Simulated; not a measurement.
**C5H4O2: one molecule under many settings**

Aim: run C5H4O2 under a spread of inputs, and see what each costs and gives.

Computed with an electronic-structure code, Gaussian basis. Level: the settings change from run to run.

## 1. The molecule

An earlier PBE0-D4 in a triple-zeta def2 set relaxation fixed the geometry.

11 atoms, charge 0, spin multiplicity 1.

Atoms are counted from 1 here; the program's logs count them from 0.

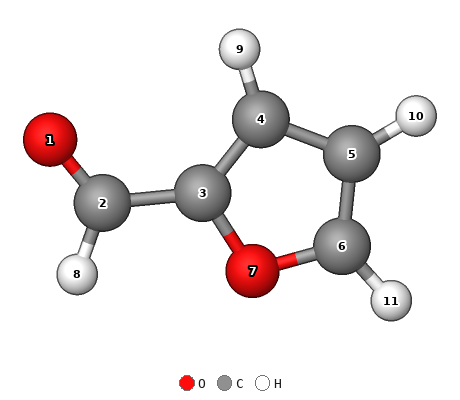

The geometry (oxygen red, carbon grey, hydrogen white); atoms are numbered from 1 in the order of the file.

## 2. wB97X/aug-cc-pVTZ

Set apart from the defaults: atoms shaken by 0.15 Å, density fitting with cc-pVTZ-jkfit.

in.yaml reads:

```yaml
crystal:
  periodic: [false, false, false]
  atoms:
    - {symbol: O, position_ang: [0.414779, -1.794425, 2.635163]}
    - {symbol: C, position_ang: [0.282605, -1.501970, 1.068189]}
    - {symbol: C, position_ang: [0.036353, -0.429015, 0.462555]}
    - {symbol: C, position_ang: [0.448466, 1.054393, 0.398403]}
    - {symbol: C, position_ang: [-0.104879, 1.454703, -0.717002]}
    - {symbol: C, position_ang: [-0.064233, 0.530017, -1.399186]}
    - {symbol: O, position_ang: [-0.394198, -0.706844, -1.161941]}
    - {symbol: H, position_ang: [-0.078540, -2.858805, 0.482980]}
    - {symbol: H, position_ang: [0.529943, 1.164342, 1.346032]}
    - {symbol: H, position_ang: [0.067280, 2.675075, -0.548736]}
    - {symbol: H, position_ang: [-0.556506, 0.646817, -3.062543]}
basis:
  gaussian: {orbitals: aug-cc-pVTZ, fitting: {mean_field: cc-pVTZ-jkfit}}
hamiltonian: {xc: {name: wB97X}}
```

On the command line:

```
$ dft run in.yaml --threads 2 --pin off --events-out ev --progress --plain --max-ram 32768MiB --backend cuda --devices 0, --max-vram 18GiB
```

Log:

```text
Functional definition: wB97X
  name "wB97X"
  cite "Chai & Head-Gordon, J. Chem. Phys. 128, 084106 (2008) doi:10.1063/1.2834918"
  cite "Becke, J. Chem. Phys. 107, 8554 (1997) doi:10.1063/1.475007"
  parameter omega = 0.3/bohr
  parameter cx = 0.157706
  parameter cx1 = 0.726479
  parameter cx2 = 1.04760
  parameter cx3 = -5.70635
  parameter cx4 = 13.2794
  parameter css1 = -4.33879
  parameter css2 = 18.2308
  parameter css3 = -31.7430
  parameter css4 = 17.2901
  parameter cos1 = 2.37031
  parameter cos2 = -11.3995
  parameter cos3 = 6.58405
  parameter cos4 = -3.78132
  # The coefficients of nought are those of the uniform gas.
  exchange = spin_sum(e_x_unif_sr(omega)*poly(b97_u_x, 1 - cx, cx1, cx2, cx3, cx4)) + cx*exact_x_sr(omega)
      + exact_x_lr(omega)
  correlation = spin_sum(e_c_pw_same_spin*poly(b97_u_same, 1, css1, css2, css3, css4))
      + integral(e_c_pw_opposite_spin*poly(b97_u_opposite, 1, cos1, cos2, cos3, cos4))
673 factors; integrals over basis functions are off by at most 7.7e-1 eV
673 factors; integrals over basis functions are off by at most 2.4e-3 eV
mean field evaluation 1: about -9319.8948 eV, gradient 6.3e1 eV
mean field evaluation 2: about -9278.2068 eV, gradient 1.4e2 eV
mean field evaluation 4: about -9328.5181 eV, gradient 8.5e0 eV
mean field evaluation 8: about -9328.7233 eV, gradient 3.5e-1 eV
mean field evaluation 16: about -9328.7238 eV, gradient 3.8e-3 eV
mean field -9328.72379594 eV, -342.8242762647 hartree, gradient 2.0e-5 eV, S^2 0.000000; 0 other end points of the search recorded, 0 dependent functions left out
reference -9328.72373578 eV, -342.8242740540 hartree; 25, 25 occupied and 389, 389 virtual orbitals, 673 factors
Total energy: -9328.72373578 eV, -342.8242740540 hartree
```

Wall time 9 s (1 × H100 (card shared with other runs) with 2 threads of AMD EPYC 7R13, shared host); peak host memory 0.88 GiB.

## 3. revPBE0/def2-TZVP

Options: multiplicity 3, atoms shaken by 0.03 Å, a point charge of 2.00 e beside it.

in.yaml reads:

```yaml
crystal:
  periodic: [false, false, false]
  atoms:
    - {symbol: O, position_ang: [0.396029, -1.681795, 2.351828]}
    - {symbol: C, position_ang: [0.061344, -1.711599, 1.173858]}
    - {symbol: C, position_ang: [0.078338, -0.509019, 0.357633]}
    - {symbol: C, position_ang: [0.319686, 0.808983, 0.545642]}
    - {symbol: C, position_ang: [0.089951, 1.488058, -0.634688]}
    - {symbol: C, position_ang: [-0.296698, 0.563498, -1.550377]}
    - {symbol: O, position_ang: [-0.298545, -0.664696, -0.891039]}
    - {symbol: H, position_ang: [-0.178177, -2.629994, 0.706634]}
    - {symbol: H, position_ang: [0.614252, 1.218405, 1.567917]}
    - {symbol: H, position_ang: [0.128964, 2.575668, -0.907447]}
    - {symbol: H, position_ang: [-0.624826, 0.553630, -2.574918]}
basis:
  gaussian: {orbitals: def2-TZVP, point_charges: [{charge: 2.00, position_ang: [3.822, 0.931, 0.200]}]}
magnetization: {spin_polarized: true, initial_magnetization: 2}
hamiltonian: {xc: {name: revPBE0}}
output: {forces: true}
```

On the command line:

```
$ dft run in.yaml --threads 2 --pin off --events-out ev --progress --plain --max-ram 32768MiB --backend cpu
```

Log:

```text
Functional definition: revPBE0
  name "revPBE0"
  cite "Zhang & Yang, Phys. Rev. Lett. 80, 890 (1998) doi:10.1103/PhysRevLett.80.890"
  cite "Adamo & Barone, J. Chem. Phys. 110, 6158 (1999) doi:10.1063/1.478522"
  cite "Perdew, Burke & Ernzerhof, Phys. Rev. Lett. 77, 3865 (1996) doi:10.1103/PhysRevLett.77.3865"
  parameter a = 0.25
  parameter kappa = 1.245
  parameter beta = 0.06672455060314922
  exchange = (1 - a)*pbe_x(kappa = kappa, mu = beta*pi^2/3) + a*exact_x
  correlation = pbe_c(beta = beta)
1378 factors; their error is unknown
mean field evaluation 1: about -9329.8257 eV, gradient 4.6e1 eV
mean field evaluation 2: about -9302.4027 eV, gradient 8.0e1 eV
mean field evaluation 4: about -9339.8996 eV, gradient 7.4e0 eV
mean field evaluation 8: about -9340.2486 eV, gradient 3.2e-1 eV
mean field evaluation 16: about -9340.2622 eV, gradient 1.1e-2 eV
mean field evaluation 32: about -9340.2622 eV, gradient 2.2e-5 eV
mean field -9340.26223461 eV, -343.2483060648 hartree, gradient 2.2e-5 eV, S^2 2.017937; 2 other end points of the search recorded, 0 dependent functions left out
the calculation of the forces begins
reference -9340.26227105 eV, -343.2483074041 hartree; 26, 24 occupied and 215, 217 virtual orbitals, 1378 factors
Total energy: -9340.26227105 eV, -343.2483074041 hartree
Atom 0 at     0.396029    -1.681795     2.351828 Å, force     1.128156    -0.135755     4.248293 eV/Å
Atom 1 at     0.061344    -1.711599     1.173858 Å, force    -0.587034     2.697942    -4.176381 eV/Å
Atom 2 at     0.078338    -0.509019     0.357633 Å, force    -0.256252    -2.640888     0.790918 eV/Å
Atom 3 at     0.319686     0.808983     0.545642 Å, force     3.566239     2.029633     4.727837 eV/Å
Atom 4 at     0.089951     1.488058    -0.634688 Å, force    -0.110879     2.437998    -2.679275 eV/Å
Atom 5 at    -0.296698     0.563498    -1.550377 Å, force     0.019939    -1.203883     1.141159 eV/Å
Atom 6 at    -0.298545    -0.664696    -0.891039 Å, force    -0.795083    -0.458615    -2.879569 eV/Å
Atom 7 at    -0.178177    -2.629994     0.706634 Å, force    -0.411538    -1.281931    -0.478653 eV/Å
Atom 8 at     0.614252     1.218405     1.567917 Å, force    -0.807615    -0.248263    -1.440913 eV/Å
Atom 9 at     0.128964     2.575668    -0.907447 Å, force    -0.047920    -1.156309     0.724961 eV/Å
Atom 10 at    -0.624826     0.553630    -2.574918 Å, force    -0.032651     0.030868    -0.033199 eV/Å
Dipole moment:    -0.865558    -0.399439    -0.210537 e Å
```

Wall time 17 s (2 threads of AMD EPYC 7R13, shared host); peak memory 0.83 GiB.

Largest force 6.260 eV/Å, dipole 4.69 D, ⟨S²⟩ 2.018.

## 4. CAM-B3LYP/cc-pVDZ

This run has charge +1, multiplicity 2, atoms shaken by 0.08 Å, a grid of angular degree 11, D4 dispersion, high accuracy.

in.yaml reads:

```yaml
crystal:
  periodic: [false, false, false]
  atoms:
    - {symbol: O, position_ang: [0.480927, -1.638635, 2.396056]}
    - {symbol: C, position_ang: [0.097042, -1.625298, 1.137697]}
    - {symbol: C, position_ang: [-0.005038, -0.371207, 0.435788]}
    - {symbol: C, position_ang: [0.221369, 0.915894, 0.599622]}
    - {symbol: C, position_ang: [-0.051113, 1.487668, -0.656317]}
    - {symbol: C, position_ang: [-0.408054, 0.660020, -1.554688]}
    - {symbol: O, position_ang: [-0.274909, -0.747372, -1.009640]}
    - {symbol: H, position_ang: [-0.063437, -2.627611, 0.749557]}
    - {symbol: H, position_ang: [0.560693, 1.275748, 1.555282]}
    - {symbol: H, position_ang: [0.144644, 2.621739, -0.857376]}
    - {symbol: H, position_ang: [-0.635707, 0.442783, -2.475360]}
basis:
  gaussian: {orbitals: cc-pVDZ, final_grid: {core_spheres: 5, valence_spheres: 4, degree: 11}}
total_charge: 1
magnetization: {spin_polarized: true, initial_magnetization: 1}
hamiltonian: {xc: {name: CAM-B3LYP}, dispersion: d4}
accuracy: high
output: {forces: true}
```

Same command.

Log:

```text
Functional definition: CAM-B3LYP
  name "CAM-B3LYP"
  cite "Yanai, Tew & Handy, Chem. Phys. Lett. 393, 51 (2004) doi:10.1016/j.cplett.2004.06.011"
  cite "Iikura, Tsuneda, Yanai & Hirao, J. Chem. Phys. 115, 3540 (2001) doi:10.1063/1.1383587"
  cite "Becke, Phys. Rev. A 38, 3098 (1988) doi:10.1103/PhysRevA.38.3098"
  cite "Lee, Yang & Parr, Phys. Rev. B 37, 785 (1988) doi:10.1103/PhysRevB.37.785"
  cite "Vosko, Wilk & Nusair, Can. J. Phys. 58, 1200 (1980) doi:10.1139/p80-159"
  parameter alpha = 0.19
  parameter beta = 0.46
  parameter omega = 0.33/bohr
  parameter ac = 0.81
  # Exact exchange under (alpha + beta erf(omega r))/r, Becke's under what is left of 1/r.
  exchange = (1 - alpha - beta)*b88_x + beta*b88_x_sr(omega) + alpha*exact_x + beta*exact_x_lr(omega)
  correlation = (1 - ac)*vwn5_c + ac*lyp_c
2776 factors; integrals over basis functions are off by at most 1.8e-8 eV
488 factors; integrals over basis functions are off by at most 2.5e-9 eV
mean field evaluation 1: about -9319.4845 eV, gradient 4.3e1 eV
mean field evaluation 2: about -9299.7234 eV, gradient 8.0e1 eV
mean field evaluation 4: about -9326.8566 eV, gradient 5.4e0 eV
mean field evaluation 8: about -9327.3557 eV, gradient 1.2e0 eV
mean field evaluation 16: about -9327.4114 eV, gradient 2.3e-1 eV
mean field evaluation 32: about -9327.4969 eV, gradient 4.6e-4 eV
mean field -9327.49693513 eV, -342.7791899615 hartree, gradient 4.8e-8 eV, S^2 0.760120; 4 other end points of the search recorded, 0 dependent functions left out
the calculation of the forces begins
reference -9327.49696136 eV, -342.7791909254 hartree; 25, 24 occupied and 93, 94 virtual orbitals, 2776 factors
Total energy: -9327.68724297 eV, -342.7861836455 hartree
Atom 0 at     0.480927    -1.638635     2.396056 Å, force    -1.146562    -0.031594    -3.144330 eV/Å
Atom 1 at     0.097042    -1.625298     1.137697 Å, force     1.580912     2.557352     3.758769 eV/Å
Atom 2 at    -0.005038    -0.371207     0.435788 Å, force    -0.682559    -7.394334    -3.827412 eV/Å
Atom 3 at     0.221369     0.915894     0.599622 Å, force     0.134495     1.119577     0.388085 eV/Å
Atom 4 at    -0.051113     1.487668    -0.656317 Å, force     2.057272     8.048035     2.698253 eV/Å
Atom 5 at    -0.408054     0.660020    -1.554688 Å, force     0.972905    -7.930827     3.054953 eV/Å
Atom 6 at    -0.274909    -0.747372    -1.009640 Å, force    -0.572278     4.986034     3.019749 eV/Å
Atom 7 at    -0.063437    -2.627611     0.749557 Å, force    -0.264089    -0.454056    -0.625903 eV/Å
Atom 8 at     0.560693     1.275748     1.555282 Å, force     0.066830     0.981457     0.172229 eV/Å
Atom 9 at     0.144644     2.621739    -0.857376 Å, force    -0.696570    -2.076552     0.346950 eV/Å
Atom 10 at    -0.635707     0.442783    -2.475360 Å, force    -1.450356     0.194909    -5.841342 eV/Å
Dipole moment:     0.032049    -0.015145     0.150710 e Å
```

Wall time 16 s (2 threads of AMD EPYC 7R13, shared host); peak memory 0.78 GiB.

Largest force 8.734 eV/Å, ⟨S²⟩ 0.760.

## 5. B3LYP5/def2-TZVPP

in.yaml reads:

```yaml
crystal:
  periodic: [false, false, false]
  atoms:
    - {symbol: O, position_ang: [0.373810, -1.655455, 2.358308]}
    - {symbol: C, position_ang: [0.067879, -1.680751, 1.190923]}
    - {symbol: C, position_ang: [0.020904, -0.505865, 0.343423]}
    - {symbol: C, position_ang: [0.272860, 0.816259, 0.567523]}
    - {symbol: C, position_ang: [0.051244, 1.476855, -0.663075]}
    - {symbol: C, position_ang: [-0.319040, 0.508489, -1.544850]}
    - {symbol: O, position_ang: [-0.342572, -0.693025, -0.954778]}
    - {symbol: H, position_ang: [-0.203684, -2.624894, 0.676595]}
    - {symbol: H, position_ang: [0.579074, 1.240674, 1.510056]}
    - {symbol: H, position_ang: [0.150885, 2.529275, -0.874553]}
    - {symbol: H, position_ang: [-0.585956, 0.531438, -2.589073]}
basis:
  gaussian: {orbitals: def2-TZVPP}
hamiltonian: {xc: {name: B3LYP5}}
output: {forces: true}
```

On the command line:

```
$ dft run in.yaml --threads 2 --pin off --events-out ev --progress --plain --max-ram 32768MiB --backend cuda --devices 0, --max-vram 18GiB
```

Log:

```text
Functional definition: B3LYP5
  name "B3LYP5"
  cite "Stephens, Devlin, Chabalowski & Frisch, J. Phys. Chem. 98, 11623 (1994) doi:10.1021/j100096a001"
  cite "Becke, Phys. Rev. A 38, 3098 (1988) doi:10.1103/PhysRevA.38.3098"
  cite "Lee, Yang & Parr, Phys. Rev. B 37, 785 (1988) doi:10.1103/PhysRevB.37.785"
  cite "Vosko, Wilk & Nusair, Can. J. Phys. 58, 1200 (1980) doi:10.1139/p80-159"
  parameter a0 = 0.2
  parameter ax = 0.72
  parameter ac = 0.81
  exchange = (1 - a0 - ax)*slater_x + ax*b88_x + a0*exact_x
  correlation = (1 - ac)*vwn5_c + ac*lyp_c
1438 factors; their error is unknown
mean field evaluation 1: about -9332.5321 eV, gradient 6.7e1 eV
mean field evaluation 2: about -9323.2143 eV, gradient 9.6e1 eV
mean field evaluation 4: about -9341.7079 eV, gradient 6.5e0 eV
mean field evaluation 8: about -9341.7879 eV, gradient 3.1e-1 eV
mean field evaluation 16: about -9341.7917 eV, gradient 1.3e-2 eV
mean field -9341.79169038 eV, -343.3045125275 hartree, gradient 2.2e-5 eV, S^2 0.000000; 0 other end points of the search recorded, 0 dependent functions left out
the calculation of the forces begins
reference -9341.79194960 eV, -343.3045220538 hartree; 25, 25 occupied and 248, 248 virtual orbitals, 1438 factors
Total energy: -9341.79194960 eV, -343.3045220538 hartree
Atom 0 at     0.373810    -1.655455     2.358308 Å, force     0.091558    -0.031124     0.372605 eV/Å
Atom 1 at     0.067879    -1.680751     1.190923 Å, force    -0.087614    -0.116613    -0.276059 eV/Å
Atom 2 at     0.020904    -0.505865     0.343423 Å, force     0.070019    -0.119740     0.339583 eV/Å
Atom 3 at     0.272860     0.816259     0.567523 Å, force     0.075454     0.136565     0.214237 eV/Å
Atom 4 at     0.051244     1.476855    -0.663075 Å, force     0.025613     0.255260    -0.045861 eV/Å
Atom 5 at    -0.319040     0.508489    -1.544850 Å, force    -0.080757     0.237148    -0.446224 eV/Å
Atom 6 at    -0.342572    -0.693025    -0.954778 Å, force    -0.098956    -0.323555    -0.198950 eV/Å
Atom 7 at    -0.203684    -2.624894     0.676595 Å, force     0.010076     0.026255     0.025283 eV/Å
Atom 8 at     0.579074     1.240674     1.510056 Å, force    -0.018085    -0.017649    -0.059882 eV/Å
Atom 9 at     0.150885     2.529275    -0.874553 Å, force    -0.005359    -0.055408     0.010617 eV/Å
Atom 10 at    -0.585956     0.531438    -2.589073 Å, force     0.018051     0.008860     0.064651 eV/Å
Dipole moment:    -0.104309     0.412761    -0.636872 e Å
```

It took 10 s on 1 × H100 (card shared with other runs) with 2 threads of AMD EPYC 7R13, shared host; peak host memory 0.86 GiB.

Largest force 0.512 eV/Å, dipole 3.68 D.

(Part 1 of 2 ends here.)
